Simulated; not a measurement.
**Single-point calculation, with input and output: MoS2 (part 1 of 3)**

System: MoS2 (6 atoms in the cell).
Method: DFT r2SCAN+U, scalar-relativistic, plane waves, PAW, Ueff = 1 eV on Mo atom 1 d; Ueff = 1 eV on Mo atom 4 d, spin-polarised.

The structure derives from an entry of the Crystallography Open Database. It belongs to a series of runs on one base structure; here: ferromagnetic start, free, natural orbitals of the symmetric run filled by rank. Figures and captions count atoms from 1; the log counts them from 0 in places.

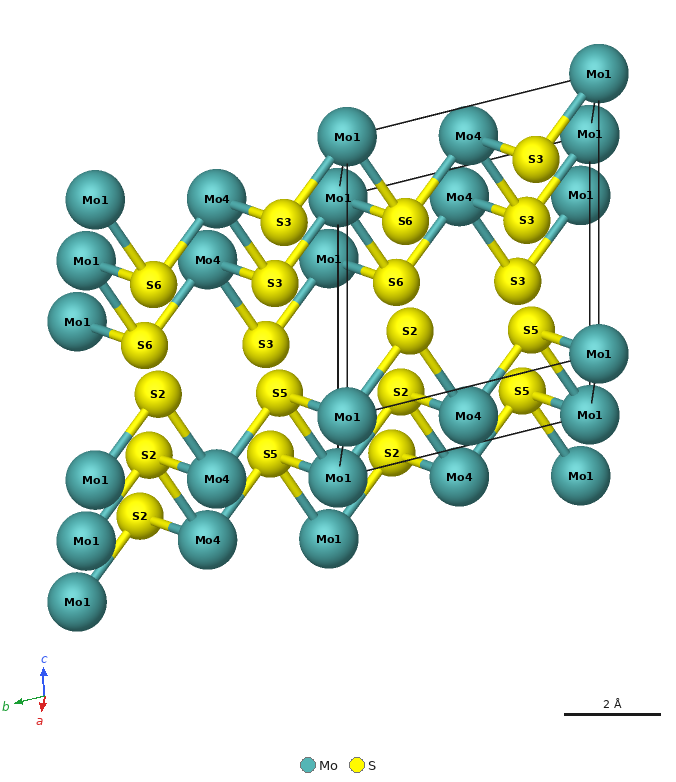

Fig. 1: The input geometry (ball-and-stick view of the reduced cell, repeated 2 × 2 × 1, seen at an oblique angle; atoms are numbered from 1 in the order of the input). Near neighbours in the crystal (not all of them lie inside the picture): Mo has 6 S at 2.39 Å; S has 3 Mo at 2.39 Å.

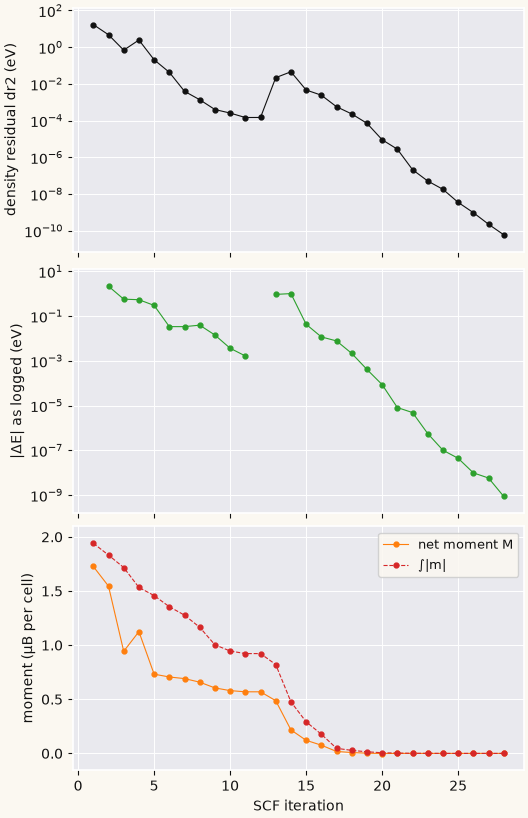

Fig. 2: Convergence of the self-consistent field: density residual dr2, size of the energy change and magnetic moment against the SCF iteration. The residual falls unevenly and jumps up by a factor of two or more 3 times on the way down. The net moment goes from 1.7 to 0.0 μB per cell, and ∫|m| falls to zero.

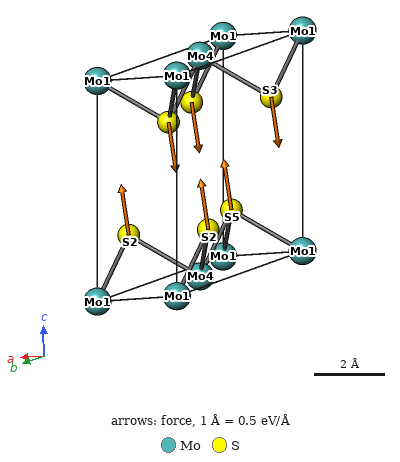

Fig. 3: Forces on the atoms as orange arrows (ball-and-stick view of the reduced cell, seen at an oblique angle; atoms are numbered from 1 in the order of the input). The largest act on all 4 S atoms (0.75 eV/Å). The geometry is not a stationary point of this energy.

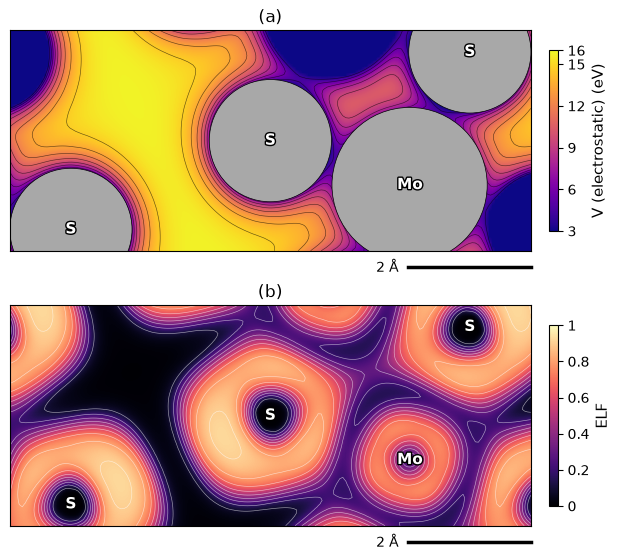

Fig. 4: (a) electrostatic potential (local pseudopotential plus Hartree) felt by an electron; (b) ELF on the (111) plane of the calculation cell. Grey discs, where drawn, cover atomic cores. The section cuts through S and Mo sites. Mo–S (2.39 Å): the ELF is about 0.40 at the midpoint. The strong features right at Mo lie inside the PAW spheres (semicore, d or f shells) and say nothing about bonding. Outside the cores the potential energy rises away from the atoms and is highest about 2.4 Å from the nearest atoms; outside the discs it spans about 13 eV, and its zero is arbitrary. Core electrons are frozen (PAW), so the fields are smoothed inside the atomic spheres.

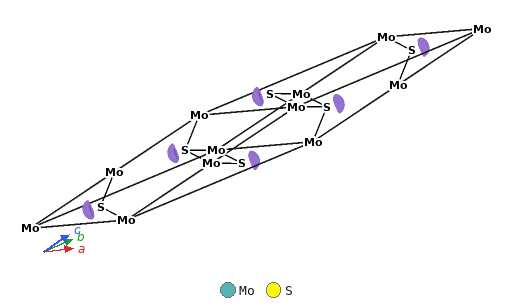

Fig. 5: Isosurface of the ELF at 0.9 (purple), seen at an oblique angle. Only the valence region is drawn (cores and ρ < 0.01 e/Å³ removed). Sticks mark near contacts. The outline is the calculation cell. Along the contacts the grid gives the following. Mo–S (2.39 Å): the ELF is about 0.40 at the midpoint.

The input and output of the run follow.

## The input
```yaml
crystal:
  lattice:
    - [1.58550029, 0.91538902, 6.11499825]
    - [-1.58550029, -0.91538902, 12.2299965]
    - [0.0, -3.66155608, 12.2299965]
  atoms:
    - { symbol: Mo, position: [0.0, 0.0, 0.0], spin: 2.0 }
    - { symbol: S, position: [0.75, 0.75, 0.0] }
    - { symbol: S, position: [0.25, 0.25, 0.0] }
    - { symbol: Mo, position: [0.0, 0.0, 0.5], spin: 2.0 }
    - { symbol: S, position: [0.75, 0.75, 0.5] }
    - { symbol: S, position: [0.25, 0.25, 0.5] }
basis:
  ecutwfc: 500
  ecutrho_ratio: 4
kpoints:
  mp_grid: { grid: [7, 7, 7] }
hamiltonian:
  xc: r2scan
  hubbard:
    sites:
      - { site: 0, l: d, u_eff: 1.0, starting_ns: [{ spin: up, occupation_matrix: s0up }, { spin: down, occupation_matrix: s0down }] }
      - { site: 3, l: d, u_eff: 1.0, starting_ns: [{ spin: up, occupation_matrix: s3up }, { spin: down, occupation_matrix: s3down }] }
    occupation_matrices:
      s0up:
        matrix:
          - [0.22275, -0.28131, -0.16268, -0.10672, -0.18578]
          - [-0.28131, 0.57109, -0.053, -0.044, 0.36872]
          - [-0.16268, -0.053, 0.63373, 0.4186, -0.04329]
          - [-0.10672, -0.044, 0.4186, 0.30563, -0.03477]
          - [-0.18578, 0.36872, -0.04329, -0.03477, 0.2668]
      s0down:
        matrix:
          - [0.02, 0.0, 0.0, 0.0, 0.0]
          - [0.0, 0.02, 0.0, 0.0, 0.0]
          - [0.0, 0.0, 0.02, 0.0, 0.0]
          - [0.0, 0.0, 0.0, 0.02, 0.0]
          - [0.0, 0.0, 0.0, 0.0, 0.02]
      s3up:
        matrix:
          - [0.22275, -0.28131, -0.16268, -0.10672, -0.18578]
          - [-0.28131, 0.57109, -0.053, -0.044, 0.36872]
          - [-0.16268, -0.053, 0.63373, 0.4186, -0.04329]
          - [-0.10672, -0.044, 0.4186, 0.30563, -0.03477]
          - [-0.18578, 0.36872, -0.04329, -0.03477, 0.2668]
      s3down:
        matrix:
          - [0.02, 0.0, 0.0, 0.0, 0.0]
          - [0.0, 0.02, 0.0, 0.0, 0.0]
          - [0.0, 0.0, 0.02, 0.0, 0.0]
          - [0.0, 0.0, 0.0, 0.02, 0.0]
          - [0.0, 0.0, 0.0, 0.0, 0.02]
    ns_hold: { iters: 10 }
scf:
  occupations: { method: gaussian, width: 0.05 }
  lower_state_search: "off"
  max_iter: 150
output:
  forces: true
  stress: true
  eigenvalues: true
  populations: true
  hubbard: { sites: [{ site: 0, l: d }, { site: 3, l: d }] }
  write_density: true
  write_potential: true
  elf: true
  volumetric_format: npy
magnetization:
  spin_polarized: true
```

Command:
```bash
dft run input.yaml --threads 8 --pin off --max-ram 12288MiB --backend cpu --events-out ev --progress --plain --runs-dir out
```

## Output
```
Warning: crystal.symmetry: narrowed to the stabiliser of the occupation matrices — unitary ops 8 → 4; lowered by the specified shells (site 0, l: d), (site 3, l: d); largest admitted image defect 2.2e-16, smallest excluded 1.1e-3 — at a rounding scale rather than a splitting's, so precision (not physics) most likely lowered the group: (i) a fixed point transcribed at too few decimals — re-emit the block at full precision (to 7 decimals or more, rounded to nearest) from a symmetrised source (a converged report's `n_mat` / `n_mat_spinor`) (of a frozen-density pass: in the run whose state it reads); (ii) an ideal-frame block (an integer orbital projector, an idealised texture) on a cell whose axes stand turned off the Cartesian frame, by the skew part of `crystal.lattice` components quoted to fewer than ~8 significant digits (a pasted vc-relax cell, a converted CIF) or by a rigid turn of the whole cell — no re-emission of the block helps: idealise the lattice (type its vectors, and each `position_ang` with them, on the ideal axes at full precision, or, with the positions in fractional coordinates, give it by lengths and angles where the standard orientation, in which the cell is then laid, is the block's frame; more digits alone cure only the first) (of a frozen-density pass: in the run whose state it reads); (iii) or the lowering is deliberate and this small, and then it is physics — the group the occupation matrices admit
basis.fft_grid_basis auto: the FFT boxes are laid along the combinations [[1, 0, 0], [-2, 1, 0], [0, -1, 1]] of the cell's own vectors, 6.383, 5.492 and 3.171 Å long. The dense box has 48×45×24 points. Along the cell's own vectors, as sized, it would have 48×96×96, 8.53 times as many. Of the 8 symmetry operations that the crystal satisfies within crystal.symmetry.tolerance (time reversal apart; of a slab, those that keep its plane) the dense box along the cell's own vectors carries 8, and the one as laid loses 4 of those. basis.fft_grid_basis: typed keeps the cell's own vectors: state it where this run's energies or levels are differenced outside the engine with another run's, or held beside a run that keeps those vectors. Those combinations have planes normal to reciprocal vector 3, as the cell's own vectors have. Each planar average written beside output.write_density, output.write_potential has a row for each plane of the box: 24. The volumetric files lie along those combinations, not along the cell's own vectors: a cube or XSF file states them, and fields.json those of NumPy files.
Mo: projections on atomic orbitals take those of the free atom [Ar 3d10] 4s2 4p6 4d5 5s1, of charge +0.00 (hamiltonian.pseudopotentials.projection_atoms); the dataset's partial waves leave at most 6.0e-6 of an orbital's norm unspanned inside its sphere
S: projections on atomic orbitals take those of the free atom [Ne] 3s2 3p4, of charge +0.00 (hamiltonian.pseudopotentials.projection_atoms); the dataset's partial waves leave at most 1.6e-7 of an orbital's norm unspanned inside its sphere
Engine: dft, aarch64-unknown-linux-gnu
Pseudopotentials: kind: paw
Pseudopotential: Mo, paw, valence charge 14, recommended cutoff 500 eV (meta_gga), Mo.paw
Pseudopotential: S, paw, valence charge 6, recommended cutoff 500 eV (meta_gga), S.paw
Functional definition: r2SCAN
  parameter k0 = 0.174
  parameter k1 = 0.065
  parameter a1 = 4.9479
  exchange = r2scan_x(k0 = k0, k1 = k1, a1 = a1)
  correlation = r2scan_c
Crystal: 6 atoms, lattice volume = 106.500 Å³
Basis set: ecut = 500 eV, 2711 PW (Γ), FFT grids on a1, −2a1+a2, −a2+a3, exchange–correlation on 192×180×96 points (64 copies of the dense FFT grid, shifted against one another)
Bands: 34, of which v1, the nominal top of the filled ones, is band 26 counted from 1 (25 counted from 0)
Symmetry: 4 space group operations
k-points: 172 of 343
Non-local potential: Mo, projectors of the file, l = 0: 3, l = 1: 2, l = 2: 2, l = 3: 1
Non-local potential: S, projectors of the file, l = 0: 2, l = 1: 2, l = 2: 2
PAW form: soft (Blöchl's): semilocal exchange-correlation on the pseudo side does not see the compensation charge
PAW frozen core: Mo, regenerated for the run's functional (the file was generated under x = pbe(κ = 0.804, μ = 0.2195149727645171), c = pbe(β = 0.06672455060314922))
PAW frozen core: S, regenerated for the run's functional (the file was generated under x = pbe(κ = 0.804, μ = 0.2195149727645171), c = pbe(β = 0.06672455060314922))
PAW one-centre angular grid: Mo, 590 points (default); XC on 160 Gauss nodes
PAW one-centre angular grid: S, 302 points (default); XC on 160 Gauss nodes
Initial density: superposition of atomic densities (chi_scale 0.1, normalization cell)
Starting moments: Σ|m| = 4 μB on 2 of 6 sites
Initial wavefunctions: pseudopotential atomic-orbital guess
Functional: x = r2scan, c = r2scan; τ floored in thin density (d = 2e-4 eV/Å³)
```

Run time: the run behind this (6 atoms in its input) took 2.5 min (wall time) on 8 threads of Arm Neoverse N1, with a peak memory of 1.9 GiB. The host was shared with other jobs. The program was a development build.
